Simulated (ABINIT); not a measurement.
Two runs on RbCaH3 (Pm-3m).

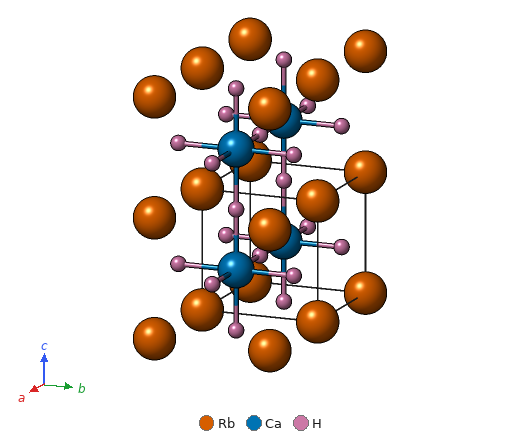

The structure (rubidium orange, calcium blue, hydrogen pink). 2×1×2 cells are drawn. Some periodic images of atoms are drawn too.

```xyz
5
Lattice="4.5470 0.0000 0.0000 0.0000 4.5470 0.0000 0.0000 0.0000 4.5470" Properties=species:S:1:pos:R:3 pbc="T T T"
Rb    0.0000    0.0000    0.0000
Ca    2.2735    2.2735    2.2735
H     0.0000    2.2735    2.2735
H     2.2735    0.0000    2.2735
H     2.2735    2.2735    0.0000
```

The cell and positions come from the Crystallography Open Database and are kept as given unless a step says otherwise.

The first (ABINIT, G0W0 on LDA, norm-conserving files, 2×2×2 mesh, 49 bands, screening to 87.1 eV, Godby-Needs plasmon pole) moved the gap on the mesh from 2.93 eV to 5.35 eV.

**Question.** What gap does the second give (ABINIT, QSGW on LDA, norm-conserving files, 2×2×2 mesh, 49 bands, screening to 87.1 eV, Godby-Needs plasmon pole, carried to self-consistency)?

6.29 eV, that is +0.93 eV from the first. Updating levels and orbitals weakens the screening, and without vertex terms the gap overshoots.

The 2×2×2 mesh is coarse for this cell, which bears on the long-range parts of exchange and screening.

This is the ideal cubic cell; many perovskites, halides above all, are cubic only on average, and local tilts or off-centring can widen the gap.

Measured cost of this study's runs, whether or not they are used above (ABINIT, LDA, RbCaH3, 5 atoms, cutoff 31 Ha), all on 4 MPI ranks of Arm Neoverse V1, shared host:

| run | k-mesh | bands | screening cutoff | frequencies | runs | wall time |
| --- | --- | --- | --- | --- | --- | --- |
| SCF | 4×4×4 | – | – | – | 1 | 13 s |
| states at fixed density | 2×2×2 | 53 | – | – | 1 | 11 s |
| screening | 2×2×2 | 49 | 3.2 Ha | plasmon pole | 1 | 5 s |
| G0W0 self-energy | 2×2×2 | 49 | 3.2 Ha | plasmon pole | 1 | 4.5 s |
| QSGW self-energy, one cycle | 2×2×2 | 49 | 3.2 Ha | plasmon pole | 9 | 15 to 20 s each |
| screening, one cycle | 2×2×2 | 49 | 3.2 Ha | plasmon pole | 16 | 3.8 to 5.1 s each |

Each time is that of one step. Some steps read the files of earlier runs, which need not all be listed here.

[Paths, hosts, dates, memory and timing lines, banners, echoed tables and standing remarks are left out of the program output.]

[Logs are printed without paths, hosts, clocks, repeated set-up lines and the standing remarks that a program may print on its own settings, such as how far it seeks lower states.]

[Runs of the session that timed out or met a known fault of the program may be left out.]

[Hosts, paths, dates, database ids (printed as entryN), source tags and the programs' standing remarks are cut or masked in the printed files.]

[G0W0 gaps are taken among the corrected bands and points alone; a level outside them can change the order at an edge.]

[Where the unnamed code stands beside ABINIT at settings called matched, ABINIT's density can come from a denser mesh and the files from another edition; pairs whose starting gaps differed by over 0.03 eV were left out, so agreement reads better than it is.]
